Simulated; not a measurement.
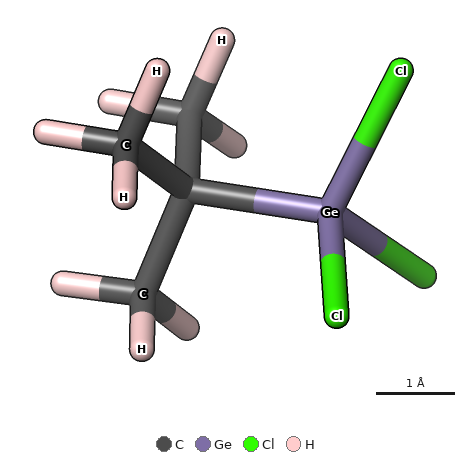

Fig. 1: The structure as given in the input (stick view, seen at a tilt). Sticks mark near contacts. Bond lengths as drawn: Cl–Ge 2.14 Å, C–C 1.52 Å, C–Ge 1.97 Å and C–H 1.09 to 1.10 Å.

## Single-point calculation of C4H9Cl3Ge

System: C4H9Cl3Ge, SMILES C[C](C)(C)[Ge]([Cl])([Cl])[Cl].
Method: RKS BHLYP-D4/def2-TZVPP.

The geometry comes from this level: PBE0-D4/def2-TZVP.

Input
```yaml
crystal:
  periodic: [false, false, false]
  atoms:
    - {symbol: C, position_ang: [1.392219, 0.763735, 0.164075]}
    - {symbol: C, position_ang: [0.116830, -0.069491, 0.151978]}
    - {symbol: C, position_ang: [0.421764, -1.534097, -0.135991]}
    - {symbol: C, position_ang: [-0.650299, 0.083803, 1.459274]}
    - {symbol: Ge, position_ang: [-1.028532, 0.604199, -1.300721]}
    - {symbol: Cl, position_ang: [-1.543277, 2.665129, -1.015553]}
    - {symbol: Cl, position_ang: [-0.063038, 0.454298, -3.208355]}
    - {symbol: Cl, position_ang: [-2.865919, -0.490843, -1.436992]}
    - {symbol: H, position_ang: [2.045236, 0.405484, 0.967237]}
    - {symbol: H, position_ang: [1.186822, 1.820641, 0.348890]}
    - {symbol: H, position_ang: [1.943188, 0.679055, -0.775401]}
    - {symbol: H, position_ang: [-0.486150, -2.140766, -0.167463]}
    - {symbol: H, position_ang: [1.059762, -1.929615, 0.661736]}
    - {symbol: H, position_ang: [0.954021, -1.661305, -1.081458]}
    - {symbol: H, position_ang: [-0.029891, -0.285878, 2.282849]}
    - {symbol: H, position_ang: [-1.578306, -0.492559, 1.457227]}
    - {symbol: H, position_ang: [-0.893730, 1.127910, 1.668868]}
basis:
  gaussian: {orbitals: def2-TZVPP}
hamiltonian: {xc: {name: BHLYP}, dispersion: d4}
output: {orbitals: {seedname: orbitals}}
```

Hardware: 4 CPU threads and a GPU, shared host.

Command:
```bash
dft run in.yaml --threads 4 --pin off --events-out ev --progress --plain --max-ram 66560MiB --backend cuda --devices 0, --max-vram 37GiB
```

What the program printed
```
Functional definition: BHLYP
  name "BHLYP"
  cite "Becke, J. Chem. Phys. 98, 1372 (1993) doi:10.1063/1.464304"
  cite "Becke, Phys. Rev. A 38, 3098 (1988) doi:10.1103/PhysRevA.38.3098"
  cite "Lee, Yang & Parr, Phys. Rev. B 37, 785 (1988) doi:10.1103/PhysRevB.37.785"
  parameter a = 0.5
  exchange = (1 - a)*b88_x + a*exact_x
  correlation = lyp_c
2907 factors; their error is unknown
mean field evaluation 1: about -98375.2722 eV, gradient 6.3e1 eV
mean field evaluation 2: about -98375.4920 eV, gradient 6.3e1 eV
mean field evaluation 4: about -98384.1836 eV, gradient 2.6e0 eV
mean field evaluation 8: about -98384.1996 eV, gradient 6.5e-2 eV
mean field evaluation 16: about -98384.9504 eV, gradient 7.8e-5 eV
mean field -98384.95037835 eV, -3615.5802386898 hartree, gradient 7.8e-5 eV, S^2 0.000000; 0 other end points of the search recorded, 0 dependent functions left out
reference -98384.95062586 eV, -3615.5802477856 hartree; 58, 58 occupied and 366, 366 virtual orbitals, 2907 factors
Total energy: -98385.74350778 eV, -3615.6093856587 hartree
```

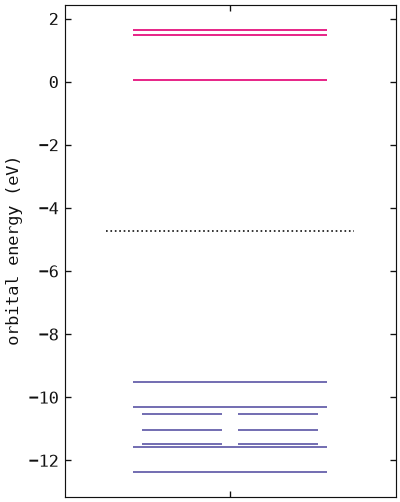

Fig. 2: Orbital energies near the frontier; the dotted line parts filled from empty levels, and levels within 0.02 eV of each other stand side by side. Highest filled −9.52 eV, lowest empty 0.04 eV, 9.56 eV apart.

Results in brief

- outcome: converged
- total energy: −98385.7435 eV
- mean-field energy: −98384.9506 eV
- dispersion energy: −0.7929 eV
- SCF solution under orbital rotations: stable
- HOMO: −9.52 eV
- LUMO: 0.04 eV
- wall time: 7.5 s (CPU time 4.6 s; the host was busy)
- peak memory: 0.93 GiB

Hardware used: one NVIDIA H100 GPU, with 4 threads of AMD EPYC 7R13. The machine and GPU were shared, and the program was a development build.
